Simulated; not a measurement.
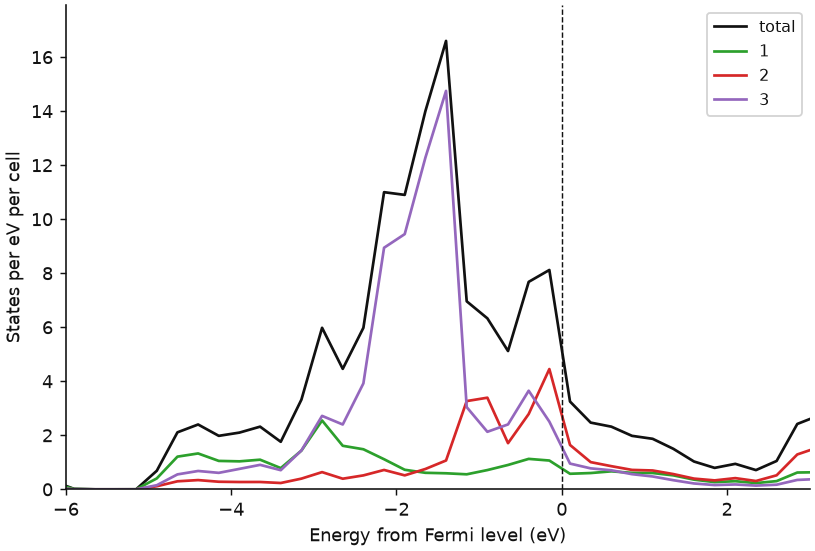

Density of states. Energies are counted from the Fermi level. The partial curves are projected on Löwdin-orthogonalised atomic shells.

Calculation on NdNi2Sn2, space group I4/mmm, 5 atoms in the cell, a database entry, rescaled.

Computed with an electronic-structure code: DFT with r2SCAN, PAW plane waves, U = 7.05 eV, J = 1 eV on Nd f; U = 2.11 eV, J = 0.52 eV on Ni d, no spin polarisation, 6×6×6 k mesh, Fermi-Dirac smearing of 0.1 eV.

Assign each number in the legend. The candidates: Nd, Ni, Sn.

1 is Sn; 2 is Nd; 3 is Ni.

What is the density of states at the Fermi level?

It is a metal. The density of states at the Fermi level isn't well fixed here: it changes fast, and within 0.3 eV it runs from 2.6 to 8.1 per eV and cell.

The open f shell carries no moment in this run, so this isn't likely the ground state. This magnetic state lies 1242 meV an atom above the lowest one found. The atoms aren't at rest in this cell (largest force 5.3 eV/Å), so the relaxed material can differ. The cell is at 9 GPa in this functional. Spin-orbit coupling is left out, which matters for Nd.

Timing: the run behind this (5 atoms in its input) took 14 min on one thread (processor not recorded). The program was a development build.
